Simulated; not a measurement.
# Geometry relaxation of SiH₄O

SiH₄O, computed with RKS PBE0-D4/def2-TZVP.

Figures and captions count atoms from 1; the log counts them from 0 in places.

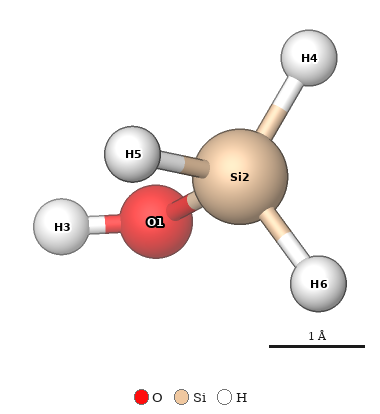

*The input geometry (ball-and-stick view, seen at a tilt; atoms are numbered from 1 in the order of the input).*

Summary

```csv
quantity,value
outcome,converged
total energy,−9986.2863 eV
mean-field energy,−9986.2333 eV
dispersion energy,−0.0530 eV
SCF solution under orbital rotations,stable
largest force (length of the vector) at the end,0.003 eV/Å
dipole moment,1.36 D
hardware,"4 CPU threads, shared host"
wall time,7 s (CPU time 20 s)
peak memory,0.87 GiB
```

Input file
```yaml
crystal:
  periodic: [false, false, false]
  atoms:
    - {symbol: O, position_ang: [0.213394, -0.113387, -0.194749]}
    - {symbol: Si, position_ang: [-0.289107, -0.178090, -1.860917]}
    - {symbol: H, position_ang: [1.008894, -0.661771, 0.055610]}
    - {symbol: H, position_ang: [-0.195786, 1.164768, -2.452812]}
    - {symbol: H, position_ang: [0.767341, -1.065553, -2.400852]}
    - {symbol: H, position_ang: [-1.608356, -0.821644, -1.951444]}
basis:
  gaussian: {orbitals: def2-TZVP}
hamiltonian: {xc: pbe0, dispersion: d4}
relax: {f_tol: 0.005, max_steps: 200}
```

Launched with:
```bash
dft run in.yaml --threads 4 --pin off --events-out ev --progress --plain --max-ram 46080MiB --backend cpu
```

Output
```
Functional definition: PBE0
  name "PBE0"
  cite "Adamo & Barone, J. Chem. Phys. 110, 6158 (1999) doi:10.1063/1.478522"
  cite "Perdew, Burke & Ernzerhof, Phys. Rev. Lett. 77, 3865 (1996) doi:10.1103/PhysRevLett.77.3865"
  parent pbe
  parameter a = 0.25
  parameter kappa = 0.804
  parameter beta = 0.06672455060314922
  exchange = (1 - a)*pbe_x(kappa = kappa, mu = beta*pi^2/3) + a*exact_x
  correlation = pbe_c(beta = beta)
595 factors; their error is unknown
mean field evaluation 1: about -9981.8316 eV, gradient 5.0e1 eV
mean field evaluation 2: about -9972.0287 eV, gradient 8.8e1 eV
mean field evaluation 4: about -9985.9208 eV, gradient 1.2e0 eV
mean field evaluation 8: about -9985.9631 eV, gradient 1.7e-2 eV
mean field -9985.96312213 eV, -366.9773760094 hartree, gradient 4.2e-5 eV, S^2 0.000000; 0 other end points of the search recorded, 0 dependent functions left out
the calculation of the forces begins
reference -9985.96314855 eV, -366.9773769802 hartree; 13, 13 occupied and 79, 79 virtual orbitals, 595 factors
relax step   1: F+E_penalty+E_count = -9986.01580740 eV  Δ(F+E_penalty+E_count) = +0.000e0 eV  max|allowed force component| = 2.582e0 eV/Å  Δτ_max = 0.0000 Å  (23 SCF iters, accepted)
these checks for a lower state are left out or cut short: starts, cluster_reference, orbital_swaps, neighbouring_geometries, increment
595 factors; their error is unknown
mean field evaluation 16: about -9986.1215 eV, gradient 7.5e-2 eV
mean field -9986.16023399 eV, -366.9846197368 hartree, gradient 1.0e-5 eV, S^2 0.000000; 0 other end points of the search recorded, 0 dependent functions left out
[... from here on the field's lines of each further geometry are left out, up to the last ...]
relax step   2: F+E_penalty+E_count = -9986.21299109 eV  Δ(F+E_penalty+E_count) = -1.972e-1 eV  max|allowed force component| = 1.367e0 eV/Å  Δτ_max = 0.1536 Å  (27 SCF iters, accepted)
relax step   3: F+E_penalty+E_count = -9986.25921791 eV  Δ(F+E_penalty+E_count) = -4.623e-2 eV  max|allowed force component| = 5.021e-1 eV/Å  Δτ_max = 0.0304 Å  (27 SCF iters, accepted)
relax step   4: F+E_penalty+E_count = -9986.26724037 eV  Δ(F+E_penalty+E_count) = -8.022e-3 eV  max|allowed force component| = 2.442e-2 eV/Å  Δτ_max = 0.0308 Å  (27 SCF iters, accepted)
relax step   5: F+E_penalty+E_count = -9986.26750242 eV  Δ(F+E_penalty+E_count) = -2.621e-4 eV  max|allowed force component| = 1.668e-2 eV/Å  Δτ_max = 0.0069 Å  (27 SCF iters, accepted)
relax step   6: F+E_penalty+E_count = -9986.26777356 eV  Δ(F+E_penalty+E_count) = -2.711e-4 eV  max|allowed force component| = 3.309e-2 eV/Å  Δτ_max = 0.0125 Å  (27 SCF iters, accepted)
relax step   7: F+E_penalty+E_count = -9986.14730933 eV  Δ(F+E_penalty+E_count) = +1.205e-1 eV  max|allowed force component| = 2.381e0 eV/Å  Δτ_max = 0.1953 Å  (32 SCF iters, rejected (line search))
relax step   8: F+E_penalty+E_count = -9986.27245197 eV  Δ(F+E_penalty+E_count) = -4.678e-3 eV  max|allowed force component| = 1.594e-1 eV/Å  Δτ_max = 0.0977 Å  (26 SCF iters, accepted)
relax step   9: F+E_penalty+E_count = -9986.25325260 eV  Δ(F+E_penalty+E_count) = +1.920e-2 eV  max|allowed force component| = 1.204e0 eV/Å  Δτ_max = 0.0977 Å  (26 SCF iters, rejected (line search))
relax step  10: F+E_penalty+E_count = -9986.27625505 eV  Δ(F+E_penalty+E_count) = -3.803e-3 eV  max|allowed force component| = 1.277e-1 eV/Å  Δτ_max = 0.0487 Å  (26 SCF iters, accepted)
relax step  11: F+E_penalty+E_count = -9986.27979985 eV  Δ(F+E_penalty+E_count) = -3.545e-3 eV  max|allowed force component| = 1.029e-1 eV/Å  Δτ_max = 0.0499 Å  (27 SCF iters, accepted)
relax step  12: F+E_penalty+E_count = -9986.28339451 eV  Δ(F+E_penalty+E_count) = -3.595e-3 eV  max|allowed force component| = 4.246e-2 eV/Å  Δτ_max = 0.0750 Å  (27 SCF iters, accepted)
relax step  13: F+E_penalty+E_count = -9986.28605350 eV  Δ(F+E_penalty+E_count) = -2.659e-3 eV  max|allowed force component| = 6.608e-3 eV/Å  Δτ_max = 0.0717 Å  (26 SCF iters, accepted)
relax step  14: F+E_penalty+E_count = -9986.28148428 eV  Δ(F+E_penalty+E_count) = +4.569e-3 eV  max|allowed force component| = 2.674e-1 eV/Å  Δτ_max = 0.0421 Å  (26 SCF iters, rejected (line search))
relax step  15: F+E_penalty+E_count = -9986.28626239 eV  Δ(F+E_penalty+E_count) = -2.089e-4 eV  max|allowed force component| = 2.738e-3 eV/Å  Δτ_max = 0.0210 Å  (27 SCF iters, accepted)
the calculation of the forces begins
reference -9986.23331789 eV, -366.9873055204 hartree; 13, 13 occupied and 79, 79 virtual orbitals, 595 factors
relax step  16: F+E_penalty+E_count = -9986.28629050 eV  Δ(F+E_penalty+E_count) = -2.811e-5 eV  max|allowed force component| = 2.689e-3 eV/Å  Δτ_max = 0.0120 Å  (27 SCF iters, accepted)
595 factors; their error is unknown
mean field evaluation 128: about -9986.1954 eV, gradient 2.3e-1 eV
```

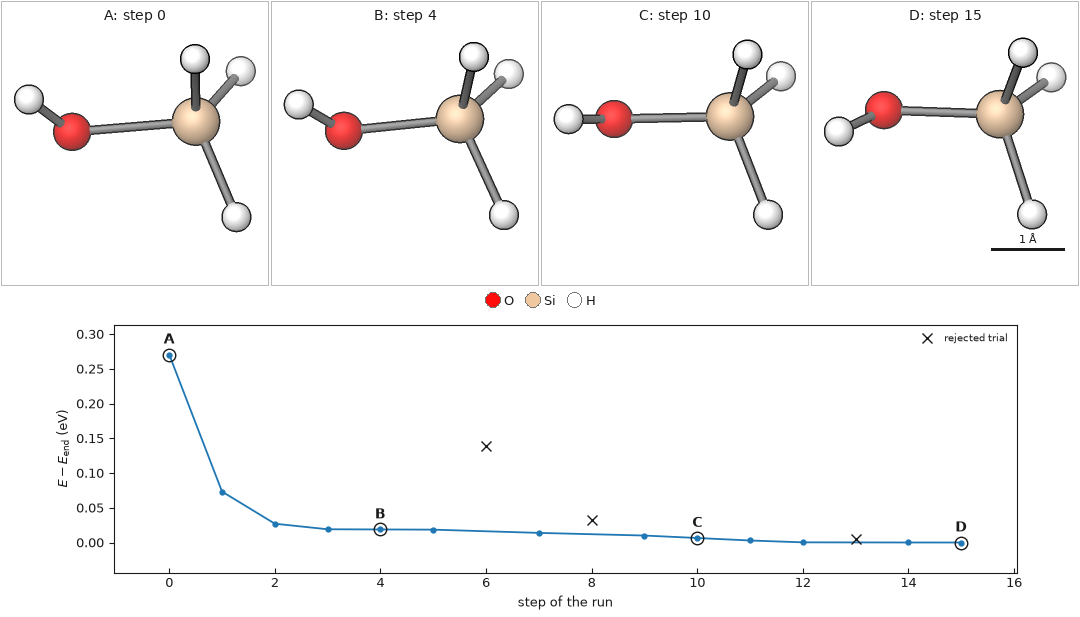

*Frames of the relaxation (ball-and-stick view, seen at a tilt) above the curves, on which the letters mark them (the first geometry is step 0 here and step 1 in the log).*

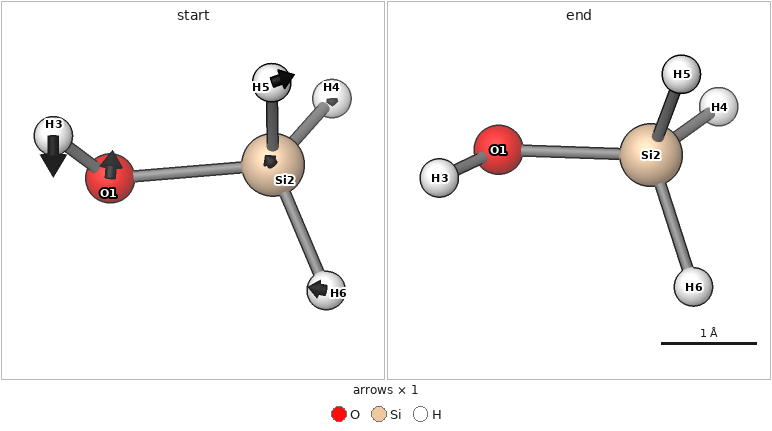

*Before (left) and after (right) the relaxation, at one scale (ball-and-stick view, seen at a tilt). The black arrows give the displacements, at true length.*

After 15 geometry steps the energy has fallen by 0.270 eV. The largest force component goes from 2.6 to 0.0027 eV/Å. The line search rejected the trial steps at points 6, 8, 13 (counted from 0) and went back. H3 moves most after the best rigid fit: 0.45 Å. Largest moves by element: H 0.45 Å, O 0.31 Å, Si 0.14 Å. Among the contacts that change: O1–Si2 1.741 → 1.648 Å, O1–H3 0.998 → 0.958 Å, Si2–H6 1.471 → 1.489 Å, Si2–H4 1.470 → 1.480 Å. Among the angles that change: O1–Si2–H5 99.5° → 111.7°, H4–Si2–H6 115.6° → 109.9°, O1–Si2–H4 109.4° → 105.9°. (Atoms are counted from 1 in the order of the input.)

```
mean field -9986.23329178 eV, -366.9873045607 hartree, gradient 4.4e-5 eV, S^2 0.000000; 1 other end points of the search recorded, 0 dependent functions left out
the calculation of the forces begins
reference -9986.23331789 eV, -366.9873055204 hartree; 13, 13 occupied and 79, 79 virtual orbitals, 595 factors
Total energy: -9986.28631661 eV, -366.9892531875 hartree
Atom 0 at     0.455620     0.029946    -0.317239 Å, force     0.000476    -0.001837     0.002689 eV/Å
Atom 1 at    -0.152823    -0.202220    -1.830864 Å, force     0.001292     0.000446    -0.001768 eV/Å
Atom 2 at     0.606710    -0.742635     0.227955 Å, force    -0.000249     0.001227    -0.001306 eV/Å
Atom 3 at    -0.280785     1.146278    -2.428034 Å, force    -0.000855     0.002051    -0.000758 eV/Å
Atom 4 at     0.752260    -1.040253    -2.664803 Å, force     0.000307    -0.001155     0.000539 eV/Å
Atom 5 at    -1.484602    -0.866794    -1.792178 Å, force    -0.000971    -0.000732     0.000604 eV/Å
Dipole moment:     0.005523    -0.273596     0.070288 e Å
```

Trajectory as extended XYZ (Å, eV, eV/Å), 16 frames, from step=1 to step=16
```
6
Properties=species:S:1:pos:R:3:forces:R:3 step=1 energy=-9986.01581
O     0.2134   -0.1134   -0.1947    0.4763  -0.6698  -1.0611
Si   -0.2891   -0.1781   -1.8609    1.7082  -0.5810   2.5825
H     1.0089   -0.6618    0.0556   -1.5744   1.0123  -0.7612
H    -0.1958    1.1648   -2.4528   -0.2244   0.1717  -0.0933
H     0.7673   -1.0656   -2.4009   -0.1256  -0.0570  -0.5680
H    -1.6084   -0.8216   -1.9514   -0.2602   0.1238  -0.0989
6
Properties=species:S:1:pos:R:3:forces:R:3 step=2 energy=-9986.21299
O     0.1892   -0.0906   -0.1734    0.1201  -0.4350  -1.3142
Si   -0.2104   -0.2271   -1.8277    0.2672   0.1598   1.3666
H     0.9582   -0.6135    0.0908   -0.3582   0.2472  -0.0903
H    -0.2253    1.1352   -2.4108    0.0913   0.0050  -0.0630
H     0.7682   -1.1050   -2.5493   -0.1348   0.1302   0.1370
H    -1.5836   -0.7747   -1.9348    0.0144  -0.1073  -0.0361
6
Properties=species:S:1:pos:R:3:forces:R:3 step=3 energy=-9986.25922
O     0.1867   -0.0921   -0.1961    0.0170  -0.1396  -0.5021
Si   -0.2130   -0.2200   -1.8087    0.0037   0.1098   0.4161
H     0.9466   -0.6146    0.0628   -0.0052   0.0276   0.1095
H    -0.2058    1.1377   -2.4082    0.0045  -0.0189  -0.0391
H     0.7595   -1.0934   -2.5285   -0.0303   0.0359   0.0560
H    -1.5776   -0.7932   -1.9264    0.0103  -0.0147  -0.0404
6
Properties=species:S:1:pos:R:3:forces:R:3 step=4 energy=-9986.26724
O     0.2068   -0.0907   -0.2180    0.0060   0.0169   0.0121
Si   -0.2128   -0.2159   -1.8067   -0.0121  -0.0009  -0.0144
H     0.9372   -0.6251    0.0902    0.0087  -0.0160   0.0153
H    -0.2150    1.1386   -2.4148    0.0047  -0.0154  -0.0054
H     0.7566   -1.0880   -2.5296   -0.0244   0.0204   0.0024
H    -1.5763   -0.7945   -1.9264    0.0171  -0.0048  -0.0101
6
Properties=species:S:1:pos:R:3:forces:R:3 step=5 energy=-9986.26750
O     0.2110   -0.0874   -0.2182    0.0086   0.0154   0.0120
Si   -0.2130   -0.2148   -1.8056    0.0023  -0.0060  -0.0167
H     0.9343   -0.6290    0.0951   -0.0086  -0.0083  -0.0013
H    -0.2150    1.1375   -2.4175   -0.0035  -0.0022   0.0051
H     0.7532   -1.0849   -2.5322   -0.0018   0.0018  -0.0008
H    -1.5742   -0.7971   -1.9267    0.0031  -0.0007   0.0017
6
Properties=species:S:1:pos:R:3:forces:R:3 step=6 energy=-9986.26777
O     0.2185   -0.0801   -0.2208    0.0268   0.0078   0.0264
Si   -0.2120   -0.2136   -1.8057    0.0080  -0.0068  -0.0193
H     0.9269   -0.6371    0.1012   -0.0331   0.0044  -0.0190
H    -0.2175    1.1370   -2.4201   -0.0069   0.0070   0.0094
H     0.7518   -1.0823   -2.5352    0.0125  -0.0101  -0.0046
H    -1.5714   -0.7997   -1.9246   -0.0073  -0.0022   0.0072
6
Properties=species:S:1:pos:R:3:forces:R:3 step=7 energy=-9986.14731 accepted=F
O     0.3345    0.0365   -0.2627    1.3862  -2.3570   1.3400
Si   -0.1943   -0.1954   -1.8089    0.0396   0.0320  -0.0564
H     0.8057   -0.7639    0.1872   -1.4653   2.3807  -1.3904
H    -0.2590    1.1326   -2.4559   -0.0392   0.0943   0.0556
H     0.7381   -1.0463   -2.5786    0.1667  -0.1372  -0.0546
H    -1.5288   -0.8391   -1.8861   -0.0880  -0.0128   0.1059
6
Properties=species:S:1:pos:R:3:forces:R:3 step=8 energy=-9986.27245
O     0.2773   -0.0206   -0.2422    0.1594  -0.1513   0.0416
Si   -0.1998   -0.2057   -1.8104    0.0022   0.0139   0.0305
H     0.8533   -0.6971    0.1242   -0.1566   0.1428  -0.0612
H    -0.2394    1.1394   -2.4288   -0.0135   0.0253  -0.0049
H     0.7545   -1.0721   -2.5519    0.0355  -0.0193  -0.0142
H    -1.5496   -0.8196   -1.8960   -0.0270  -0.0114   0.0081
6
Properties=species:S:1:pos:R:3:forces:R:3 step=9 energy=-9986.25325 accepted=F
O     0.3422    0.0258   -0.2730    0.7158  -1.1817   0.7867
Si   -0.1882   -0.1980   -1.8143   -0.0194  -0.0033  -0.1370
H     0.7788   -0.7504    0.1583   -0.7053   1.2040  -0.6466
H    -0.2646    1.1423   -2.4401   -0.0052   0.0121   0.0086
H     0.7600   -1.0603   -2.5688    0.0145  -0.0209  -0.0449
H    -1.5319   -0.8350   -1.8672   -0.0004  -0.0102   0.0331
6
Properties=species:S:1:pos:R:3:forces:R:3 step=10 energy=-9986.27626
O     0.3097   -0.0024   -0.2576    0.1277  -0.1069   0.0830
Si   -0.1924   -0.2037   -1.8137   -0.0065  -0.0016  -0.0266
H     0.8123   -0.7160    0.1424   -0.1155   0.1118  -0.0527
H    -0.2501    1.1417   -2.4309   -0.0089   0.0102   0.0005
H     0.7575   -1.0678   -2.5667    0.0107  -0.0035  -0.0104
H    -1.5405   -0.8275   -1.8786   -0.0074  -0.0100   0.0062
6
Properties=species:S:1:pos:R:3:forces:R:3 step=11 energy=-9986.27980
O     0.3426    0.0137   -0.2708    0.0915  -0.1029   0.0451
Si   -0.1841   -0.2027   -1.8177   -0.0030   0.0103  -0.0051
H     0.7682   -0.7304    0.1610   -0.0876   0.0984  -0.0440
H    -0.2585    1.1434   -2.4315   -0.0070  -0.0014   0.0017
H     0.7579   -1.0630   -2.5860    0.0018   0.0029  -0.0033
H    -1.5296   -0.8367   -1.8601    0.0043  -0.0074   0.0056
6
Properties=species:S:1:pos:R:3:forces:R:3 step=12 energy=-9986.28340
O     0.3906    0.0295   -0.2887    0.0176  -0.0344  -0.0349
Si   -0.1716   -0.1964   -1.8231    0.0054  -0.0420   0.0425
H     0.6976   -0.7499    0.1769   -0.0205   0.0411   0.0202
H    -0.2703    1.1472   -2.4368   -0.0052   0.0046   0.0059
H     0.7590   -1.0545   -2.6075   -0.0033   0.0142  -0.0222
H    -1.5090   -0.8516   -1.8259    0.0060   0.0164  -0.0114
6
Properties=species:S:1:pos:R:3:forces:R:3 step=13 energy=-9986.28605
O     0.4350    0.0307   -0.3091    0.0060  -0.0009   0.0018
Si   -0.1589   -0.2014   -1.8285    0.0018  -0.0028   0.0011
H     0.6370   -0.7449    0.2149   -0.0066   0.0031   0.0025
H    -0.2778    1.1461   -2.4297   -0.0007   0.0031  -0.0003
H     0.7543   -1.0449   -2.6478    0.0003  -0.0003  -0.0063
H    -1.4932   -0.8613   -1.8049   -0.0008  -0.0022   0.0012
6
Properties=species:S:1:pos:R:3:forces:R:3 step=14 energy=-9986.28148 accepted=F
O     0.4612    0.0336   -0.3145   -0.0601  -0.0160  -0.1630
Si   -0.1511   -0.2104   -1.8286   -0.0441   0.2310  -0.1251
H     0.6018   -0.7355    0.2359    0.0191  -0.0694   0.0627
H    -0.2759    1.1570   -2.4236    0.0037  -0.2674   0.0916
H     0.7530   -1.0447   -2.6808   -0.0701   0.0580   0.1135
H    -1.4927   -0.8758   -1.7935    0.1514   0.0638   0.0203
6
Properties=species:S:1:pos:R:3:forces:R:3 step=15 energy=-9986.28626
O     0.4481    0.0304   -0.3143    0.0023  -0.0012   0.0010
Si   -0.1550   -0.2019   -1.8301    0.0000  -0.0003   0.0003
H     0.6178   -0.7436    0.2234   -0.0027   0.0016  -0.0003
H    -0.2798    1.1464   -2.4286    0.0000   0.0001  -0.0002
H     0.7531   -1.0422   -2.6586   -0.0005   0.0005  -0.0015
H    -1.4878   -0.8648   -1.7969    0.0009  -0.0007   0.0006
6
Properties=species:S:1:pos:R:3:forces:R:3 step=16 energy=-9986.28629
O     0.4556    0.0299   -0.3172    0.0005  -0.0018   0.0027
Si   -0.1528   -0.2022   -1.8309    0.0013   0.0004  -0.0018
H     0.6067   -0.7426    0.2280   -0.0002   0.0012  -0.0013
H    -0.2808    1.1463   -2.4280   -0.0009   0.0021  -0.0008
H     0.7523   -1.0403   -2.6648    0.0003  -0.0012   0.0005
H    -1.4846   -0.8668   -1.7922   -0.0010  -0.0007   0.0006
```

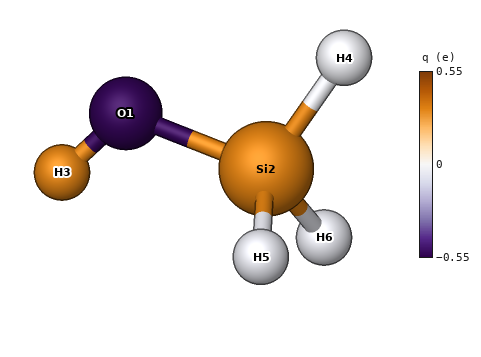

*Mulliken charges, as the colour of each atom (ball-and-stick view, seen at a tilt; atoms are numbered from 1 in the order of the input; Mulliken charges depend strongly on the basis).*

By element: O −0.53, Si +0.33 and H −0.05 to +0.32 e.

Hardware used: 4 threads of AMD EPYC 7R13. The machine was shared, and the program was a development build.
